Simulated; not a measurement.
## Quasi-harmonic thermodynamics of Mg3Sb2 (P-3m1)

Aim: the lattice, expansion, heat capacity and bulk modulus of Mg3Sb2 as it warms.

Program: an electronic-structure code. Level of theory: DFT LDA, scalar-relativistic, plane waves, PAW; PAW set soft_1. Results are calculated unless marked as measured.

The database entry behind the starting cell differs from later determinations by our own check (about 0.5 % long), so it need not match the best structure at ambient conditions.

## (1) Set-up

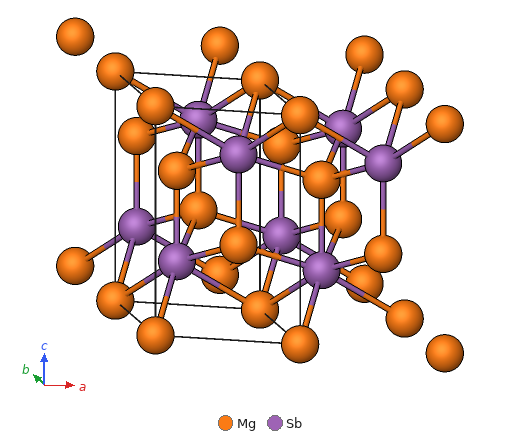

The starting structure, seen slightly off an axis (magnesium orange, antimony purple). 2×2×1 cells are drawn. Bonds to atoms that aren't drawn are left out. Some periodic images of atoms are drawn too.

## (2) Probe on a coarse mesh

Before spending time, one coarse run tells the gap and the pressure of the starting cell.

input.yaml

```yaml
crystal:
  lattice:
    - [4.582, 0.0, 0.0]
    - [-2.291, 3.9681284001, 0.0]
    - [0.0, 0.0, 7.244]
  atoms:
    - { symbol: Mg, position: [0.3333333333, 0.6666666667, 0.63] }
    - { symbol: Mg, position: [0.6666666667, 0.3333333333, 0.37] }
    - { symbol: Mg, position: [0.0, 0.0, 0.0] }
    - { symbol: Sb, position: [0.3333333333, 0.6666666667, 0.235] }
    - { symbol: Sb, position: [0.6666666667, 0.3333333333, 0.765] }
kpoints:
  mp_grid: { grid: [6, 6, 4] }
hamiltonian:
  xc: lda
  pseudopotentials: { kind: paw, paw: { folder: soft_1 }, xc_functional: pbe }
scf:
  occupations: { method: gaussian, width: 0.1 }
  lower_state_search: "off"
output:
  forces: true
  stress: true
  eigenvalues: true
```

Launch:

```
$ dft run input.yaml --threads 4 --pin off --max-ram 16384MiB --backend cpu --events-out ev --progress --plain --runs-dir out
```

Numbers of over 12 decimals in the logs are rounded to 6 here.

Output:

```text
Engine: dft, aarch64-unknown-linux-gnu
Pseudopotentials: kind: paw
Pseudopotential: Mg, paw, valence charge 10, recommended cutoff 420 eV (normal), soft_1/Mg.paw
Pseudopotential: Sb, paw, valence charge 15, recommended cutoff 420 eV (normal), soft_1/Sb.paw
Functional definition: SPW92
  exchange = slater_x
  correlation = pw_c
Crystal: 5 atoms, lattice volume = 131.710 Å³
Basis set: ecut = 420 eV, 2599 PW (Γ)
Bands: 36, of which v1, the nominal top of the filled ones, is band 30 counted from 1 (29 counted from 0)
Symmetry: 12 space group operations
Space group: P-3m1 (ITA 164), of the structure as read, at distance tolerance 5.1e-5 Å
k-points: 24 of 144
Non-local potential: Mg, projectors of the file, l = 0: 3, l = 1: 2, l = 2: 1
Non-local potential: Sb, projectors of the file, l = 0: 2, l = 1: 2, l = 2: 2, l = 3: 1
PAW form: soft (Blöchl's): semilocal exchange-correlation on the pseudo side does not see the compensation charge
PAW frozen core: Mg, regenerated for the run's functional, and the local potential with it (the file was generated under x = pbe(κ = 0.804, μ = 0.219515), c = pbe(β = 0.066725))
PAW frozen core: Sb, regenerated for the run's functional, and the local potential with it (the file was generated under x = pbe(κ = 0.804, μ = 0.219515), c = pbe(β = 0.066725))
PAW one-centre angular grid: Mg, 110 points (default); XC on 64 Gauss nodes
PAW one-centre angular grid: Sb, 590 points (default); XC on 64 Gauss nodes
Initial density: superposition of atomic densities (chi_scale 0.1, normalization cell, long waves kept (reshape's long-wave potential 0.05 eV rms))
Initial wavefunctions: pseudopotential atomic-orbital guess
Functional: x = slater, c = lda
SCF iter   1: F=—  HF=-18378.777468 eV  |F-HF|=—  |Δ(HF+E_count)|=         —  Δρ=2.73e-2  dr2=1.31e0  ethr=3.10e-3  ⟨swp⟩=7.9  Hψ=4117  notcnv=0
preconditioner: auto → Resta (q_TF=auto, 2.393 Å⁻¹)  ε∞=4.2  [insulator: Δε(μ)=0.321 eV  Ē_g=7.200 eV  σ=0.100 eV  W_gap=0.98  n_scr=34 (ndim 8)  ℏωp=12.9 eV  f_vac=0.003  D(μ)=0.02/eV (n_scr^D=0)  ε∞_Penn≈4.2]
SCF iter   2: F=—  HF=-18378.528022 eV  |F-HF|=—  |Δ(HF+E_count)|=   2.49e-1  Δρ=1.39e-2  dr2=2.51e-1  ethr=2.18e-3  ⟨swp⟩=4.0  Hψ=1635  notcnv=0  defer=34
SCF iter   3: F=—  HF=-18378.519400 eV  |F-HF|=—  |Δ(HF+E_count)|=   8.62e-3  Δρ=4.15e-3  dr2=2.63e-2  ethr=4.19e-4  ⟨swp⟩=2.3  Hψ=1120  notcnv=0  defer=34
SCF iter   4: F=—  HF=-18378.518851 eV  |F-HF|=—  |Δ(HF+E_count)|=   5.49e-4  Δρ=5.76e-4  dr2=6.26e-4  ethr=4.39e-5  ⟨swp⟩=2.0  Hψ=982  notcnv=0  defer=34
SCF iter   5: F=—  HF=-18378.519008 eV  |F-HF|=—  |Δ(HF+E_count)|=   1.57e-4  Δρ=1.39e-4  dr2=4.65e-5  ethr=1.04e-6  ⟨swp⟩=2.0  Hψ=1201  notcnv=0  defer=10
automatic band count: iteration 5 solves 35 bands in place of 36: the levels show a gap, and the empty bands left out lie too high to hold charge; the band table lists the bands solved (type scf.n_extra_bands for more)
SCF iter   6: F=—  HF=-18378.519010 eV  |F-HF|=—  |Δ(HF+E_count)|=   2.67e-6  Δρ=4.36e-5  dr2=3.93e-6  ethr=7.75e-8  ⟨swp⟩=2.0  Hψ=1491  notcnv=0  defer=10
SCF iter   7: F=—  HF=-18378.519011 eV  |F-HF|=—  |Δ(HF+E_count)|=   3.18e-7  Δρ=1.10e-5  dr2=1.96e-7  ethr=6.54e-9  ⟨swp⟩=2.0  Hψ=1550  notcnv=0  defer=10
SCF iter   8: F=-18378.519011 eV  HF=-18378.519011 eV  |F-HF|=5.15e-9  |Δ(HF+E_count)|=   4.40e-8  Δρ=2.34e-6  dr2=7.83e-9  ethr=1.67e-10  ⟨swp⟩=8.8  Hψ=3635  notcnv=0
SCF 1 converged in 8 iterations: F = -18378.519011 eV  dr2 = 7.83e-9
  greatest PAW one-centre occupation: 1.000 electrons in one spin orbital (limit 2), on the Mg atom at site 1 (counted from 0), in its partial waves of l = 0
SCF converged after 8 iterations
Free energy (F): -18378.519011 eV
Harris-Foulkes:  -18378.519011 eV  (|F-HF|=5.15e-9)
Internal energy: -18378.518813 eV  (E = F + TS)
E sigma→0 (E₀):  -18378.518912 eV
Entropy (-TS):   -0.000198 eV (-0.040 meV/atom)
Fermi energy:    7.125473 eV
--- Per-component energies (eV) ---
  E_band       = -1438.019711
  E_kinetic    = 542.088919
  E_local      = -8606.942215  (includes V_loc(G=0)·N_el)
  E_nonlocal   = 1378.779083
  E_hartree    = 3199.315290
  E_xc         = -275.146491
  E_vxc        = -284.133783  (∫ρ·V_xc dr)
  E_paw        = -9637.752065  (= ΣΔE_a)
  E_vpaw       = -866.435619  (= ΣTr[D̂ρ^β])
  E_aug_tail   = -0.000170  (compensation charges beyond the density's cutoff)
  E_ewald      = -4980.430225
  E_core_change = 1.569060  (= ΣΔE_core)
  E_smearing   = -0.000198  (= −TS)
  E_closure    = 0.000000  (closes the sum)
  Σ components = -18378.519011   (vs F -18378.519011, Δ=0.00e0)
--- Forces (eV/Å), atoms counted from 1 ---
  atom   1  Mg     0.00000000    -0.00000000     0.14963215
  atom   2  Mg    -0.00000000     0.00000000    -0.14963215
  atom   3  Mg    -0.00000000     0.00000000     0.00000000
  atom   4  Sb    -0.00000000     0.00000000    -0.34447691
  atom   5  Sb     0.00000000    -0.00000000     0.34447691
  max |Σ_I F_I| component: 9.25e-18 eV/Å
--- Stress (GPa, compression-positive) ---
       -2.207700      -0.000000      -0.000000
        0.000000      -2.207700      -0.000000
       -0.000000       0.000000      -1.475024
  P = ⅓ Tr σ = -1.9635 GPa (-19.635 kbar)
--- Band table (eV; the first three rows and the last of 24) ---
  k-point 0: bands = [... 26 lower, 5.9910, 6.6959, 6.6959, 7.0051, 8.0191, 8.2749, 10.1681, 10.1681, ... 1 higher]
  k-point 1: bands = [... 26 lower, 6.0809, 6.0809, 6.5964, 6.5964, 8.4297, 8.8658, 9.9621, 9.9621, ... 1 higher]
  k-point 2: bands = [... 26 lower, 6.2486, 6.2486, 6.4172, 6.4172, 8.8270, 8.8658, 9.8578, 9.8578, ... 1 higher]
  k-point 23: bands = [... 26 lower, 3.2112, 3.7330, 6.0738, 6.0738, 8.9335, 8.9335, 9.4337, 9.6667, ... 1 higher]
```

Wall time 3.6 s (4 threads of Arm Neoverse V1, shared host); peak memory 0.43 GiB.

Reading the cycles: dr2 is the Hartree energy of the density residual (eV), the measure of convergence; HF is the Harris–Foulkes estimate of the energy, which meets the free energy F at convergence.

Numbers from this step:

```yaml
pressure: -1.963 GPa
volume_per_atom: 26.34 Å³/atom
gap_on_the_k_mesh: 0.2634 eV
```

Force by atom:

```tsv
atom	x (eV/Å)	y (eV/Å)	z (eV/Å)	size
Mg1	0.000	0.000	0.150	0.150
Mg2	0.000	0.000	-0.150	0.150
Mg3	0.000	0.000	0.000	0.000
Sb4	0.000	0.000	-0.344	0.344
Sb5	0.000	0.000	0.344	0.344
```

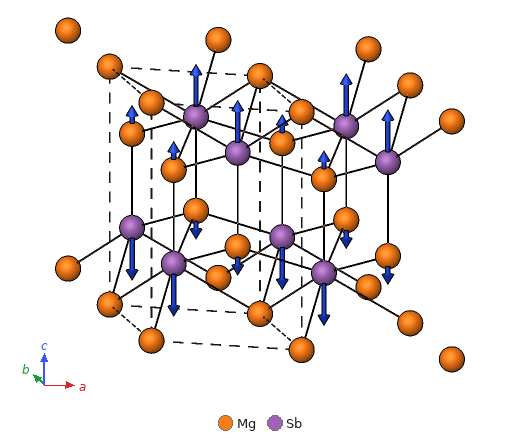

Force as arrows, the longest 0.344 eV/Å. Bonds to atoms that aren't drawn are left out. 2×2×1 cells are drawn. Some periodic images of atoms are drawn too.

The start is under -2.0 GPa at this level and looks like an insulator or semiconductor on this mesh.

## (3) Relaxation

Phonons are second derivatives about a minimum, so cell and atoms are relaxed first, inside the symmetry of the start.

Edit input.yaml of step 2 so:

```diff
@@ -12,3 +12,3 @@
 kpoints:
-  mp_grid: { grid: [6, 6, 4] }
+  mp_grid: { grid: [9, 9, 6] }
 hamiltonian:
@@ -17,3 +17,3 @@
 scf:
-  occupations: { method: gaussian, width: 0.1 }
+  occupations: { method: gaussian, width: 0.01 }
   lower_state_search: "off"
@@ -23 +23,6 @@
   eigenvalues: true
+relax:
+  adjacent_minimum: "off"
+  f_tol: 0.005
+  max_steps: 80
+  cell: { stress_tol: 0.05 }
```

Output:

```text
[...]
Crystal: 5 atoms, lattice volume = 131.710 Å³
Basis set: ecut = 420 eV, 2599 PW (Γ)
Bands: 36, of which v1, the nominal top of the filled ones, is band 30 counted from 1 (29 counted from 0)
Symmetry: 12 space group operations
[...]
k-points: 62 of 486
[...]
SCF iter   1: F=—  HF=-18378.790158 eV  |F-HF|=—  |Δ(HF+E_count)|=         —  Δρ=2.72e-2  dr2=1.30e0  ethr=3.10e-3  ⟨swp⟩=8.2  Hψ=10746  notcnv=0
[...]
SCF iter   8: F=-18378.532102 eV  HF=-18378.532102 eV  |F-HF|=2.46e-9  |Δ(HF+E_count)|=   4.13e-8  Δρ=1.88e-6  dr2=5.21e-9  ethr=1.67e-10  ⟨swp⟩=11.5  Hψ=10306  notcnv=0
SCF 1 converged in 8 iterations: F = -18378.532102 eV  dr2 = 5.21e-9
[...]
relax step   1: F+E_penalty+E_count = -18378.53210217 eV  Δ(F+E_penalty+E_count) = +0.000e0 eV  max|allowed force component| = 3.464e-1 eV/Å  Δτ_max = 0.0000 Å  P = -1.961 GPa  Ω = 131.710 Å³  (8 SCF iters, dr2 threshold 1.00e-7 eV, accepted)
Crystal: 5 atoms, lattice volume = 123.519 Å³
Basis set: ecut = 420 eV, 2429 PW (Γ)
[...]
iter 1 solved again at ethr=3.18e-5 eV; its pass at ethr=3.10e-3 eV (dr2=1.91e-2 eV) is discarded
[...]
SCF iter   6: F=-18378.594645 eV  HF=-18378.594645 eV  |F-HF|=5.56e-8  |Δ(HF+E_count)|=   1.57e-7  Δρ=6.80e-6  dr2=5.68e-8  ethr=8.33e-10  ⟨swp⟩=7.0  Hψ=10472  notcnv=0
SCF 2 converged in 6 iterations: F = -18378.594645 eV  dr2 = 5.68e-8
[...]
relax step   2: F+E_penalty+E_count = -18378.59464458 eV  Δ(F+E_penalty+E_count) = -6.254e-2 eV  max|allowed force component| = 2.657e-1 eV/Å  Δτ_max = 0.1202 Å  P = +0.262 GPa  Ω = 123.519 Å³  energy of the carried Pulay correction = +5.966e-4 eV  (6 SCF iters, dr2 threshold 5.00e-7 eV, accepted)
Crystal: 5 atoms, lattice volume = 124.937 Å³
[...]
SCF iter   6: F=-18378.607171 eV  HF=-18378.607171 eV  |F-HF|=2.17e-8  |Δ(HF+E_count)|=   3.75e-7  Δρ=5.16e-6  dr2=5.28e-8  ethr=8.33e-10  ⟨swp⟩=6.2  Hψ=9336  notcnv=0
SCF 3 converged in 6 iterations: F = -18378.607171 eV  dr2 = 5.28e-8
relax step   3: F+E_penalty+E_count = -18378.60717120 eV  Δ(F+E_penalty+E_count) = -1.253e-2 eV  max|allowed force component| = 1.554e-2 eV/Å  Δτ_max = 0.0460 Å  P = -0.078 GPa  Ω = 124.937 Å³  energy of the carried Pulay correction = +4.906e-4 eV  (6 SCF iters, dr2 threshold 5.00e-7 eV, accepted)
[...]
relax step   4: F+E_penalty+E_count = -18378.60732600 eV  Δ(F+E_penalty+E_count) = -1.548e-4 eV  max|allowed force component| = 3.686e-3 eV/Å  Δτ_max = 0.0034 Å  P = -0.016 GPa  Ω = 124.756 Å³  energy of the carried Pulay correction = +5.041e-4 eV  (4 SCF iters, dr2 threshold 3.25e-8 eV, accepted)
[...]
SCF iter   5: F=-18378.606842 eV  HF=-18378.606842 eV  |F-HF|=1.09e-11  |Δ(HF+E_count)|=  3.27e-11  Δρ=1.29e-7  dr2=3.28e-11  ethr=1.00e-12  ⟨swp⟩=5.0  Hψ=8610  notcnv=0
SCF 5 converged in 5 iterations: F = -18378.606842 eV  dr2 = 3.28e-11
relax step   5: F+E_penalty+E_count = -18378.60684222 eV  Δ(F+E_penalty+E_count) = +4.838e-4 eV  max|allowed force component| = 3.696e-3 eV/Å  Δτ_max = 0.0000 Å  P = -0.017 GPa  Ω = 124.756 Å³  stress off target by 1.81e-2 GPa  SCF on the basis re-selected at this cell (its energy is not comparable with the rows above)  (5 SCF iters)
basis re-selected at this cell: Δ(F+E_penalty+E_count) = +4.838e-4 eV, ΔP = -0.001 GPa vs the last step (what re-selecting the basis moved, of the pressure what is left beyond the Pulay correction that the steps carried, after the strain that the cell walked since its last selection, with what the two solves' SCF thresholds leave and, on support functions, any second-order correction that the steps lacked; it is no measure of the basis error at this ecutwfc). The dense FFT grid was sized anew with the basis: this SCF ran on 32×32×48 points, the steps before it on 32×32×50, so part of this shift can come from that change (see relax.cell in the input reference). [rest of the remark cut]
SCF converged after 5 iterations
Free energy (F): -18378.606842 eV
[...]
Internal energy: -18378.606842 eV  (E = F + TS)
E sigma→0 (E₀):  -18378.606842 eV
Fermi energy:    7.786607 eV
[...]
--- Forces (eV/Å), atoms counted from 1 ---
  atom   1  Mg    -0.00000000    -0.00000000     0.00369585
  atom   2  Mg     0.00000000     0.00000000    -0.00369585
  atom   3  Mg     0.00000000     0.00000000     0.00000000
  atom   4  Sb     0.00000000     0.00000000     0.00193607
  atom   5  Sb    -0.00000000    -0.00000000    -0.00193607
  max |Σ_I F_I| component: 2.31e-17 eV/Å
--- Stress (GPa, compression-positive) ---
       -0.018097      -0.000000       0.000000
        0.000000      -0.018097       0.000000
        0.000000       0.000000      -0.013476
  P = ⅓ Tr σ = -0.0166 GPa (-0.166 kbar)
--- Band table (eV; the first three rows and the last of 62) ---
  k-point 0: bands = [... 26 lower, 6.5722, 7.3071, 7.3071, 7.7292, 8.9256, 8.9670, 10.8111, 10.8111, ... 2 higher]
  k-point 1: bands = [... 26 lower, 6.6177, 6.9335, 7.2565, 7.2565, 9.0408, 9.4806, 10.6707, 10.6707, ... 2 higher]
  k-point 2: bands = [... 26 lower, 6.7455, 6.7455, 7.1171, 7.1171, 9.2607, 9.8043, 10.5044, 10.5044, ... 2 higher]
  k-point 61: bands = [... 26 lower, 3.5365, 4.2451, 6.6946, 6.6946, 9.5035, 9.5035, 10.2250, 10.3556, ... 2 higher]
--- Relaxed structure (4 steps of the walk, 4 accepted, 1 SCFs on fresh bases) ---
  F+E_penalty+E_count = -18378.60684222 eV   max|allowed force component| = 3.696e-3 eV/Å   (the final SCF, on the basis selected at the relaxed cell)
  cell:  # Å, volume = 124.7563 Å³
    - [4.499230, 0, -2.09643329298104e-17]
    - [-2.249615, 3.896447, 1.0482166464905197e-17]
    - [-3.3143960660043133e-17, 0, 7.116319]
  atoms:
    - { symbol: Mg, position: [0.333333, 0.666667, 0.632146] }
    - { symbol: Mg, position: [0.666667, 0.333333, 0.367854] }
    - { symbol: Mg, position: [0, 0, 0] }
    - { symbol: Sb, position: [0.333333, 0.666667, 0.224540] }
    - { symbol: Sb, position: [0.666667, 0.333333, 0.775460] }
```

The job ended after 23 s (4 threads; peak memory 0.55 GiB; 91 s of CPU time).

The steps of the relaxation:

```tsv
step	energy less that of the first step (eV)	largest force component (eV/Å)	pressure (GPa)	volume (Å³)
1	0.0000	0.3464	-1.96	131.71
2	-0.0625	0.2657	0.26	123.52
3	-0.0751	0.0155	-0.08	124.94
4	-0.0752	0.0037	-0.02	124.76
5*	-0.0747	0.0037	-0.02	124.76
```

Relaxation steps marked * repeat the geometry before them on a plane-wave basis chosen anew for their cell, so energy and pressure can jump there.

The run keeps the 12 symmetry operations that it works with, so distortions that break them were not tested.

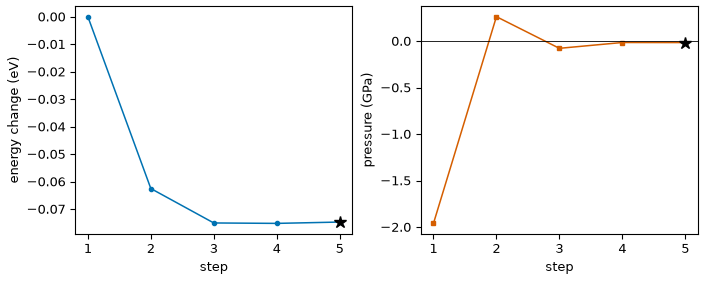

Energy and pressure along the relaxation. Stars mark steps on a basis chosen anew.

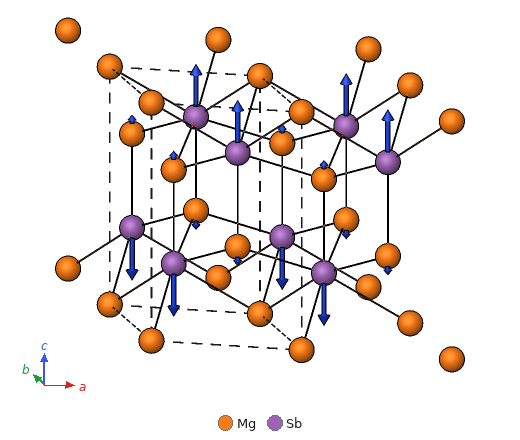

Displacements in the relaxation, exaggerated, measured against the changing cell; the longest in the cell stands for 0.07 Å. Bonds to atoms that aren't drawn are left out. 2×2×1 cells are drawn. Some periodic images of atoms are drawn too.

```tsv
conventional cell, symmetrised	before	after	change
a (Å)	4.582	4.499	-1.8 %
b (Å)	4.582	4.499	-1.8 %
c (Å)	7.244	7.116	-1.8 %
volume (Å³/atom)	26.34	24.95	-5.3 %
```

The atoms that moved most (Å, as changes of fractional coordinates times the final cell):

```tsv
atom	dx	dy	dz	length
Sb5	0.000	0.000	0.074	0.074
Sb4	0.000	0.000	-0.074	0.074
Mg1	0.000	0.000	0.015	0.015
Mg2	0.000	0.000	-0.015	0.015
```

Final coordinates:

```xyz
5
Lattice="4.4992 0.0000 0.0000 -2.2496 3.8964 0.0000 0.0000 0.0000 7.1163" Properties=species:S:1:pos:R:3 pbc="T T T"
Mg    0.0000    2.5976    4.4986
Mg    2.2496    1.2988    2.6178
Mg    0.0000    0.0000    0.0000
Sb    0.0000    2.5976    1.5979
Sb    2.2496    1.2988    5.5184
```

This step gave:

```yaml
pressure: -0.01656 GPa
gap_on_the_k_mesh: 0.1164 eV
volume_per_atom: 24.95 Å³/atom
```

The relaxation ends with a largest force component of 0.0037 eV/Å and a pressure of -0.02 GPa.

## (4) Relaxing to small residual forces and stress

The relaxation is repeated with tighter thresholds on force and stress, since phonons are sensitive to what is left; a change of mesh or smearing in the input moves the cell too.

input.yaml, the sections that differ from step 3:

```yaml
crystal:
  lattice:
    - [4.4992300255, 0.0, 0.0]
    - [-2.2496150128, 3.8964474996, 0.0]
    - [0.0, 0.0, 7.1163185134]
  atoms:
    - { symbol: Mg, position: [0.3333333333, 0.6666666667, 0.6321458428] }
    - { symbol: Mg, position: [0.6666666667, 0.3333333333, 0.3678541572] }
    - { symbol: Mg, position: [0.0, 0.0, 0.0] }
    - { symbol: Sb, position: [0.3333333333, 0.6666666667, 0.2245401744] }
    - { symbol: Sb, position: [0.6666666667, 0.3333333333, 0.7754598256] }
kpoints:
  mp_grid: { grid: [10, 10, 6] }
relax:
  adjacent_minimum: "off"
  f_tol: 0.001
  max_steps: 60
  cell: { stress_tol: 0.01 }
# hamiltonian, scf, output: as in step 3
```

Output:

```text
[...]
Crystal: 5 atoms, lattice volume = 124.756 Å³
Basis set: ecut = 420 eV, 2429 PW (Γ)
Bands: 36, of which v1, the nominal top of the filled ones, is band 30 counted from 1 (29 counted from 0)
Symmetry: 12 space group operations
[...]
k-points: 72 of 600
[...]
cell:  # Å, volume = 124.7125 Å³
    - [4.498618, 2.886357044624097e-11, 0]
    - [-2.249309, 3.895917, 0]
    - [0, 0, 7.115757]
  atoms:
    - { symbol: Mg, position: [0.333333, 0.666667, 0.632270] }
    - { symbol: Mg, position: [0.666667, 0.333333, 0.367730] }
    - { symbol: Mg, position: [0, 0, 0] }
    - { symbol: Sb, position: [0.333333, 0.666667, 0.224603] }
    - { symbol: Sb, position: [0.666667, 0.333333, 0.775397] }
[key lines of the parts left out:]
SCF converged after 8 iterations
Free energy (F): -18378.607443 eV
Fermi energy:    7.790462 eV
P = ⅓ Tr σ = 0.0047 GPa (0.047 kbar)
```

Wall time 15 s (4 threads); peak memory 0.56 GiB; 57 s of CPU time.

Little changed from the start: no atom moved by 0.005 Å and no cell edge by 0.1 %.

This step gave:

```
pressure          : 0.004708 GPa
gap on the k-mesh : 0.1153 eV
volume per atom   : 24.94 Å³/atom
```

The residual pressure is 0.0047 GPa, small enough for phonons.

[end of part 1 of 2]

[Logs are printed without paths, hosts, clocks, repeated set-up lines and the standing remarks that a program may print on its own settings, such as how far it seeks lower states.]

[Hosts, paths, dates, database ids (printed as entryN), source tags and the programs' standing remarks are cut or masked in the printed files.]

[A step with changed settings may run another functional than the one named; its input shows which.]
